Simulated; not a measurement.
## Geometry relaxation, with input and output: Ti$_{3}$ClO$_{6}$ (part 1 of 3)

The run: geometry relaxation of Ti$_{3}$ClO$_{6}$ (slab, 20 atoms in the cell). Method and program: DFT PBE-D3(BJ), scalar-relativistic, plane waves, PAW, PAW set soft_1, no spin polarisation.

The structure derives from an entry of the Crystallography Open Database. The input holds or restrains some coordinates. It belongs to a series of runs on one base structure; here: end point B relaxed. Figures and captions count atoms from 1; the log counts them from 0 in places.

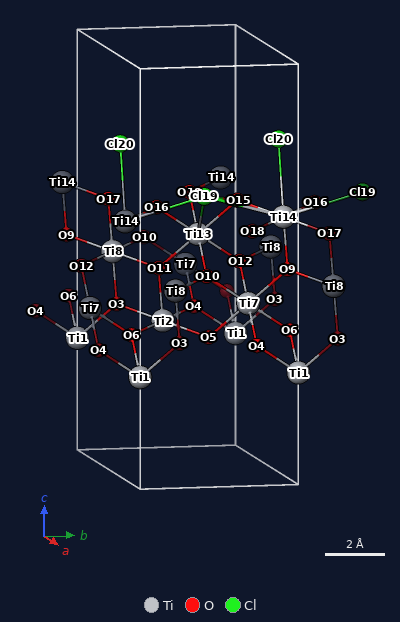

*The input geometry (ball-and-stick view of the cell of the calculation, with the vacuum cut short, seen slightly off an axis; neighbours outside the cell are drawn fainter; atoms are numbered from 1 in the order of the input). An atom can appear more than once, as a periodic image.*

Summary:

- outcome: converged under the restraints of the input
- electrons treated: 158
- free energy: −23984.9802 eV
- Fermi energy: 0.902 eV
- final volume: 536.19 Å³
- largest force (length of the vector) at the end, held atoms and coordinates included: 8.195 eV/Å
- hardware: 2 threads of AMD EPYC (Zen 5), 64 GiB of memory available, shared host
- wall time: 87 s (CPU time 2.8 min)
- peak memory: 1.1 GiB

Remarks:

Warnings of the run: the exchange-correlation potential is rough where the density is thin. The k-point mesh may be coarse for a cell of this size, so the results may not be converged.

Input:
```yaml
crystal:
  lattice:
    - [5.461657, 0.0, 0.0]
    - [1.604202, 5.220751, 0.0]
    - [0.0, 0.0, 18.804444]
  atoms:
    - { symbol: Ti, position: [0.0, 0.0, 0.05317892] }
    - { symbol: Ti, position: [0.38648219, 0.38648216, 0.11133153] }
    - { symbol: O, position: [0.1785187, 0.17851869, 0.12924253] }
    - { symbol: O, position: [0.05948217, 0.71348213, 0.11133153] }
    - { symbol: O, position: [0.59444568, 0.59444563, 0.09342052] }
    - { symbol: O, position: [0.71348222, 0.05948218, 0.11133153] }
    - { symbol: Ti, position: [0.77296439, 0.77296431, 0.16948414] }
    - { symbol: Ti, position: [0.15944656, 0.15944655, 0.22763674] }
    - { symbol: O, position: [0.95148309, 0.951483, 0.24554775] }
    - { symbol: O, position: [0.83244659, 0.48644652, 0.22763674] }
    - { symbol: O, position: [0.36741005, 0.36741002, 0.20972574] }
    - { symbol: O, position: [0.48644656, 0.8324465, 0.22763674] }
    - { symbol: Ti, position: [0.54592876, 0.5459287, 0.28578935] }
    - { symbol: Ti, position: [0.93241095, 0.93241086, 0.34394196] }
    - { symbol: O, position: [0.72444746, 0.72444739, 0.36185296] }
    - { symbol: O, position: [0.60541095, 0.25941091, 0.34394196] }
    - { symbol: O, position: [0.14037442, 0.14037441, 0.32603096] }
    - { symbol: O, position: [0.25941093, 0.60541089, 0.34394196] }
    - { symbol: Cl, position: [0.93241096, 0.4324109, 0.38684706] }
    - { symbol: Cl, position: [0.75408981, -0.02791023, 0.47778301] }
basis:
  ecutwfc: 420.0
kpoints:
  mp_grid: { grid: [2, 2, 1] }
hamiltonian:
  xc: pbe
  dispersion: d3bj
  pseudopotentials: { kind: paw, paw: { folder: soft_1 } }
scf:
  occupations: { method: gaussian, width: 0.02 }
  lower_state_search: "off"
relax:
  f_tol: 0.03
  max_steps: 60
  adjacent_minimum: "off"
  constraints: [{ sites: [0, 1, 2, 3, 4, 5] }]
output:
  write_density: true
  write_potential: true
  elf: true
  volumetric_format: npy
```

Launched with:
```bash
dft run input.yaml --threads 2 --pin off --max-ram 5120MiB --backend cpu --events-out ev --progress --plain --runs-dir out
```

Output:
```
Engine: dft, x86_64-unknown-linux-gnu
Pseudopotentials: kind: paw
Pseudopotential: Ti, paw, valence charge 12, recommended cutoff 420 eV (normal), [file]
Pseudopotential: O, paw, valence charge 6, recommended cutoff 420 eV (normal), [file]
Pseudopotential: Cl, paw, valence charge 7, recommended cutoff 420 eV (normal), [file]
Functional definition: PBE
  parameter kappa = 0.804
  parameter beta = 0.06672455060314922
  exchange = pbe_x(kappa = kappa, mu = beta*pi^2/3)
  correlation = pbe_c(beta = beta)
Crystal: 20 atoms, lattice volume = 536.189 Å³
Basis set: ecut = 420 eV, 10443 PW (Γ), exchange–correlation on 80×80×256 points (8 copies of the dense FFT grid, shifted against one another)
Bands: 99, of which v1, the nominal top of the filled ones, is band 79 counted from 1 (78 counted from 0)
Symmetry: 1 space group operations
Space group: P1 (ITA 1), of the structure as read, at distance tolerance 8.1e-5 Å
k-points: 4
Non-local potential: Ti, projectors of the file, l = 0: 3, l = 1: 2, l = 2: 3, l = 3: 1
Non-local potential: O, projectors of the file, l = 0: 2, l = 1: 2, l = 2: 1
Non-local potential: Cl, projectors of the file, l = 0: 2, l = 1: 2, l = 2: 1
PAW form: soft (Blöchl's): semilocal exchange-correlation on the pseudo side does not see the compensation charge
PAW one-centre angular grid: Ti, 590 points (default); XC on 64 Gauss nodes
PAW one-centre angular grid: O, 110 points (default); XC on 64 Gauss nodes
PAW one-centre angular grid: Cl, 110 points (default); XC on 64 Gauss nodes
Initial density: superposition of atomic densities (neutral atoms: chi_scale 0, normalization atom)
Initial wavefunctions: pseudopotential atomic-orbital guess
Functional: x = pbe(κ = 0.804, μ = 0.2195149727645171), c = pbe(β = 0.06672455060314922)
SCF iter   1: F=—  HF=-24013.423908 eV  |F-HF|=—  |Δ(HF+E_count)|=         —  Δρ=1.52e-1  dr2=1.75e2  ethr=3.10e-3  ⟨swp⟩=5.5  Hψ=1423  notcnv=0
preconditioner: auto → Resta (q_TF=auto, 2.226 Å⁻¹)  ε∞=2.9  [insulator: Δε(μ)=1.946 eV  Ē_g=12.298 eV  σ=0.020 eV  W_gap=1.00  n_scr=92 (ndim 8)  ℏωp=16.8 eV  f_vac=0.497  D(μ)=0.00/eV (n_scr^D=0)  ε∞_Penn≈2.9  vacuum switching on, ρ_ref=1.1e-2 e/Å³]
SCF iter   2: F=—  HF=-24076.862281 eV  |F-HF|=—  |Δ(HF+E_count)|=    6.34e1  Δρ=3.51e-1  dr2=3.95e3  ethr=3.10e-3  ⟨swp⟩=6.0  Hψ=1091  notcnv=0  defer=59  recentre
preconditioner: auto → LDOS  [insulator: Δε(μ)=0.052 eV  Ē_g=8.878 eV  σ=0.020 eV  W_gap=0.93  n_scr=92 (ndim 8)  ℏωp=16.8 eV  f_vac=0.510  D(μ)=5.38/eV (n_scr^D=20)  ε∞_Penn≈4.6  β→1.0]
SCF iter   3: F=—  HF=-23996.393550 eV  |F-HF|=—  |Δ(HF+E_count)|=    8.05e1  Δρ=1.04e-1  dr2=1.09e2  ethr=3.10e-3  ⟨swp⟩=4.8  Hψ=1054  notcnv=0  defer=50
SCF iter   4: F=—  HF=-23985.345310 eV  |F-HF|=—  |Δ(HF+E_count)|=    1.10e1  Δρ=5.59e-2  dr2=6.27e1  ethr=3.10e-3  ⟨swp⟩=4.0  Hψ=788  notcnv=0  defer=57
SCF iter   5: F=—  HF=-23980.612749 eV  |F-HF|=—  |Δ(HF+E_count)|=    4.73e0  Δρ=3.18e-2  dr2=3.69e1  ethr=3.10e-3  ⟨swp⟩=4.2  Hψ=717  notcnv=0  defer=58
SCF iter   6: F=—  HF=-23979.893975 eV  |F-HF|=—  |Δ(HF+E_count)|=   7.19e-1  Δρ=3.33e-2  dr2=1.76e1  ethr=3.10e-3  ⟨swp⟩=4.8  Hψ=961  notcnv=0  defer=59
SCF iter   7: F=—  HF=-23978.297279 eV  |F-HF|=—  |Δ(HF+E_count)|=    1.60e0  Δρ=1.54e-2  dr2=2.75e0  ethr=3.10e-3  ⟨swp⟩=4.8  Hψ=650  notcnv=0  defer=60
SCF iter   8: F=—  HF=-23980.597792 eV  |F-HF|=—  |Δ(HF+E_count)|=    2.30e0  Δρ=1.00e-1  dr2=2.98e2  ethr=1.74e-3  ⟨swp⟩=3.5  Hψ=802  notcnv=0  defer=55  recentre
SCF iter   9: F=—  HF=-23978.202164 eV  |F-HF|=—  |Δ(HF+E_count)|=    2.40e0  Δρ=2.44e-2  dr2=7.38e0  ethr=1.74e-3  ⟨swp⟩=2.5  Hψ=481  notcnv=0  defer=59
SCF iter  10: F=—  HF=-23978.001815 eV  |F-HF|=—  |Δ(HF+E_count)|=   2.00e-1  Δρ=9.13e-3  dr2=2.84e0  ethr=1.74e-3  ⟨swp⟩=4.0  Hψ=506  notcnv=0  defer=59
SCF iter  11: F=—  HF=-23977.950548 eV  |F-HF|=—  |Δ(HF+E_count)|=   5.13e-2  Δρ=7.23e-3  dr2=1.51e0  ethr=1.74e-3  ⟨swp⟩=1.8  Hψ=462  notcnv=0  defer=57
SCF iter  12: F=—  HF=-23977.912191 eV  |F-HF|=—  |Δ(HF+E_count)|=   3.84e-2  Δρ=6.37e-3  dr2=1.15e0  ethr=9.58e-4  ⟨swp⟩=1.0  Hψ=339  notcnv=0  defer=57
SCF iter  13: F=—  HF=-23977.892535 eV  |F-HF|=—  |Δ(HF+E_count)|=   1.97e-2  Δρ=4.91e-3  dr2=6.07e-1  ethr=7.27e-4  ⟨swp⟩=1.5  Hψ=341  notcnv=0  defer=57
SCF iter  14: F=—  HF=-23977.875605 eV  |F-HF|=—  |Δ(HF+E_count)|=   1.69e-2  Δρ=2.59e-3  dr2=9.29e-2  ethr=3.84e-4  ⟨swp⟩=1.8  Hψ=469  notcnv=0  defer=55
SCF iter  15: F=—  HF=-23977.871491 eV  |F-HF|=—  |Δ(HF+E_count)|=   4.11e-3  Δρ=3.06e-3  dr2=1.54e-1  ethr=5.88e-5  ⟨swp⟩=3.0  Hψ=404  notcnv=0  defer=55
SCF iter  16: F=—  HF=-23977.869530 eV  |F-HF|=—  |Δ(HF+E_count)|=   1.96e-3  Δρ=1.23e-3  dr2=3.17e-2  ethr=5.88e-5  ⟨swp⟩=1.8  Hψ=344  notcnv=0  defer=55
SCF iter  17: F=—  HF=-23977.869231 eV  |F-HF|=—  |Δ(HF+E_count)|=   2.99e-4  Δρ=8.74e-4  dr2=1.26e-2  ethr=2.01e-5  ⟨swp⟩=1.8  Hψ=379  notcnv=0  defer=55
SCF iter  18: F=—  HF=-23977.869610 eV  |F-HF|=—  |Δ(HF+E_count)|=   3.79e-4  Δρ=9.61e-4  dr2=1.84e-2  ethr=8.00e-6  ⟨swp⟩=1.8  Hψ=386  notcnv=0  defer=55
SCF iter  19: F=—  HF=-23977.869452 eV  |F-HF|=—  |Δ(HF+E_count)|=   1.58e-4  Δρ=7.12e-4  dr2=7.35e-3  ethr=8.00e-6  ⟨swp⟩=1.0  Hψ=341  notcnv=0  defer=55
SCF iter  20: F=—  HF=-23977.869287 eV  |F-HF|=—  |Δ(HF+E_count)|=   1.65e-4  Δρ=5.92e-4  dr2=8.63e-3  ethr=4.65e-6  ⟨swp⟩=1.8  Hψ=406  notcnv=0  defer=55
SCF iter  21: F=—  HF=-23977.869153 eV  |F-HF|=—  |Δ(HF+E_count)|=   1.34e-4  Δρ=1.97e-4  dr2=3.68e-4  ethr=4.65e-6  ⟨swp⟩=1.2  Hψ=342  notcnv=0  defer=55
SCF iter  22: F=—  HF=-23977.869120 eV  |F-HF|=—  |Δ(HF+E_count)|=   3.32e-5  Δρ=1.38e-4  dr2=1.75e-4  ethr=2.33e-7  ⟨swp⟩=2.0  Hψ=525  notcnv=0  defer=55
SCF iter  23: F=—  HF=-23977.869117 eV  |F-HF|=—  |Δ(HF+E_count)|=   3.20e-6  Δρ=7.03e-5  dr2=6.38e-5  ethr=1.11e-7  ⟨swp⟩=2.0  Hψ=385  notcnv=0  defer=55
SCF iter  24: F=-23977.869115 eV  HF=-23977.869120 eV  |F-HF|=4.93e-6  |Δ(HF+E_count)|=   2.61e-6  Δρ=3.61e-5  dr2=1.08e-5  ethr=1.42e-8  ⟨swp⟩=12.0  Hψ=3135  notcnv=0
SCF 1 converged in 24 iterations: F = -23977.869115 eV  dr2 = 1.08e-5
  greatest PAW one-centre occupation: 0.999 electrons in one spin orbital (limit 2), on the Ti atom at site 13 (counted from 0), in its partial waves of l = 0
relax step   1: F+E_penalty+E_count = -23977.86911473 eV  Δ(F+E_penalty+E_count) = +0.000e0 eV  max|allowed force component| = 3.883e0 eV/Å  Δτ_max = 0.0000 Å  (24 SCF iters, dr2 threshold 2.25e-5 eV, accepted)
Initial density: handed on by an earlier stage of this run
Initial wavefunctions: those handed on with the density
SCF iter   1: F=—  HF=-23981.137116 eV  |F-HF|=—  |Δ(HF+E_count)|=         —  Δρ=1.82e-2  dr2=6.93e0  ethr=3.10e-3  ⟨swp⟩=4.2  Hψ=869  notcnv=0  defer=57
preconditioner: auto → LDOS  [insulator: Δε(μ)=0.049 eV  Ē_g=8.941 eV  σ=0.020 eV  W_gap=0.92  n_scr=92 (ndim 8)  ℏωp=16.8 eV  f_vac=0.520  D(μ)=7.90/eV (n_scr^D=46)  ε∞_Penn≈4.5  β→1.0]
[...]
  greatest PAW one-centre occupation: 0.999 electrons in one spin orbital (limit 2), on the Ti atom at site 6 (counted from 0), in its partial waves of l = 0
relax step   2: F+E_penalty+E_count = -23980.75392107 eV  Δ(F+E_penalty+E_count) = -2.885e0 eV  max|allowed force component| = 3.065e0 eV/Å  Δτ_max = 0.1926 Å  (10 SCF iters, dr2 threshold 1.00e-4 eV, accepted)
preconditioner: auto → LDOS  [insulator: Δε(μ)=0.037 eV  Ē_g=8.907 eV  σ=0.020 eV  W_gap=0.81  n_scr=92 (ndim 8)  ℏωp=16.8 eV  f_vac=0.520  D(μ)=15.86/eV (n_scr^D=92)  ε∞_Penn≈4.6  β→1.0]
relax step   3: F+E_penalty+E_count = -23982.90612148 eV  Δ(F+E_penalty+E_count) = -2.152e0 eV  max|allowed force component| = 1.544e0 eV/Å  Δτ_max = 0.1952 Å  (11 SCF iters, dr2 threshold 1.00e-4 eV, accepted)
preconditioner: auto → Resta (q_TF=auto, 2.226 Å⁻¹)  ε∞=4.5  [insulator: Δε(μ)=0.146 eV  Ē_g=8.939 eV  σ=0.020 eV  W_gap=1.00  n_scr=92 (ndim 8)  ℏωp=16.8 eV  f_vac=0.520  D(μ)=0.00/eV (n_scr^D=0)  ε∞_Penn≈4.5  vacuum switching on, ρ_ref=5.8e-3 e/Å³]
preconditioner: auto → LDOS  [metal: Δε(μ)=0.002 eV  Ē_g=8.663 eV  σ=0.020 eV  W_gap=0.05  n_scr=92 (ndim 8)  ℏωp=16.8 eV  f_vac=0.518  D(μ)=28.35/eV (n_scr^D=280)  β→1.0]
relax step   4: F+E_penalty+E_count = -23983.65399865 eV  Δ(F+E_penalty+E_count) = -7.479e-1 eV  max|allowed force component| = 9.455e-1 eV/Å  Δτ_max = 0.1949 Å  (18 SCF iters, dr2 threshold 1.00e-4 eV, accepted)
preconditioner: auto → LDOS  [insulator: Δε(μ)=0.032 eV  Ē_g=8.914 eV  σ=0.020 eV  W_gap=0.74  n_scr=92 (ndim 8)  ℏωp=16.8 eV  f_vac=0.515  D(μ)=18.10/eV (n_scr^D=142)  ε∞_Penn≈4.6  β→1.0]
relax step   5: F+E_penalty+E_count = -23984.10179980 eV  Δ(F+E_penalty+E_count) = -4.478e-1 eV  max|allowed force component| = 7.049e-1 eV/Å  Δτ_max = 0.2000 Å  (16 SCF iters, dr2 threshold 1.00e-4 eV, accepted)
preconditioner: auto → LDOS  [metal: Δε(μ)=0.009 eV  Ē_g=8.930 eV  σ=0.020 eV  W_gap=0.25  n_scr=92 (ndim 8)  ℏωp=16.8 eV  f_vac=0.516  D(μ)=26.80/eV (n_scr^D=244)  β→1.0]
relax step   6: F+E_penalty+E_count = -23984.43568225 eV  Δ(F+E_penalty+E_count) = -3.339e-1 eV  max|allowed force component| = 7.127e-1 eV/Å  Δτ_max = 0.1949 Å  (19 SCF iters, dr2 threshold 1.00e-4 eV, accepted)
preconditioner: auto → LDOS  [insulator: Δε(μ)=0.027 eV  Ē_g=8.927 eV  σ=0.020 eV  W_gap=0.66  n_scr=92 (ndim 8)  ℏωp=16.8 eV  f_vac=0.515  D(μ)=17.84/eV (n_scr^D=138)  ε∞_Penn≈4.5  β→1.0]
relax step   7: F+E_penalty+E_count = -23984.63770783 eV  Δ(F+E_penalty+E_count) = -2.020e-1 eV  max|allowed force component| = 5.497e-1 eV/Å  Δτ_max = 0.1951 Å  (13 SCF iters, dr2 threshold 1.00e-4 eV, accepted)
preconditioner: auto → LDOS  [metal: Δε(μ)=0.004 eV  Ē_g=8.944 eV  σ=0.020 eV  W_gap=0.10  n_scr=92 (ndim 8)  ℏωp=16.8 eV  f_vac=0.513  D(μ)=28.08/eV (n_scr^D=272)  β→1.0]
relax step   8: F+E_penalty+E_count = -23984.79545634 eV  Δ(F+E_penalty+E_count) = -1.577e-1 eV  max|allowed force component| = 2.801e-1 eV/Å  Δτ_max = 0.2000 Å  (9 SCF iters, dr2 threshold 1.00e-4 eV, accepted)
eigensolver tolerance schedule calibrated: the retry pair's looser diagonalisation under-reported the residual by θ = 0.13 (0.16/decade); ethr = c·dr2/N_el runs at the constant in force after the calibration composes with the one it found (an armed cap, an earlier calibration), c = 4.0e-2
preconditioner: auto → LDOS  [metal: Δε(μ)=0.007 eV  Ē_g=8.922 eV  σ=0.020 eV  W_gap=0.19  n_scr=92 (ndim 8)  ℏωp=16.8 eV  f_vac=0.511  D(μ)=27.36/eV (n_scr^D=264)  β→1.0]
relax step   9: F+E_penalty+E_count = -23984.86916959 eV  Δ(F+E_penalty+E_count) = -7.371e-2 eV  max|allowed force component| = 1.550e-1 eV/Å  Δτ_max = 0.1949 Å  (11 SCF iters, dr2 threshold 2.04e-5 eV, accepted)
eigensolver tolerance schedule calibrated: the retry pair's looser diagonalisation under-reported the residual by θ = 0.40 (0.44/decade); ethr = c·dr2/N_el runs at the constant in force after the calibration composes with the one it found (an armed cap, an earlier calibration), c = 5.1e-3
preconditioner: auto → LDOS  [metal: Δε(μ)=0.014 eV  Ē_g=8.917 eV  σ=0.020 eV  W_gap=0.38  n_scr=92 (ndim 8)  ℏωp=16.8 eV  f_vac=0.509  D(μ)=24.92/eV (n_scr^D=218)  β→1.0]
relax step  10: F+E_penalty+E_count = -23984.86865151 eV  Δ(F+E_penalty+E_count) = +5.181e-4 eV  max|allowed force component| = 4.913e-1 eV/Å  Δτ_max = 0.2000 Å  (14 SCF iters, dr2 threshold 6.24e-6 eV, rejected (line search))
preconditioner: auto → LDOS  [insulator: Δε(μ)=0.067 eV  Ē_g=8.912 eV  σ=0.020 eV  W_gap=0.98  n_scr=92 (ndim 8)  ℏωp=16.8 eV  f_vac=0.510  D(μ)=2.17/eV (n_scr^D=4)  ε∞_Penn≈4.6  β→1.0]
relax step  11: F+E_penalty+E_count = -23984.88762316 eV  Δ(F+E_penalty+E_count) = -1.845e-2 eV  max|allowed force component| = 8.016e-2 eV/Å  Δτ_max = 0.0987 Å  (14 SCF iters, accepted)
preconditioner: auto → LDOS  [metal: Δε(μ)=0.012 eV  Ē_g=8.912 eV  σ=0.020 eV  W_gap=0.32  n_scr=92 (ndim 8)  ℏωp=16.8 eV  f_vac=0.509  D(μ)=25.94/eV (n_scr^D=238)  β→1.0]
  Residual-converged pass: ⟨swp⟩=1.0  Hψ=412  notcnv=0  max |occ|·‖R‖ = 7.0e-9 eV (tolerance 1.0e-8 eV)  dr2=9.37e-7  dr2_onsite=2.56e-8  max |Δocc| = 3.4e-11
```
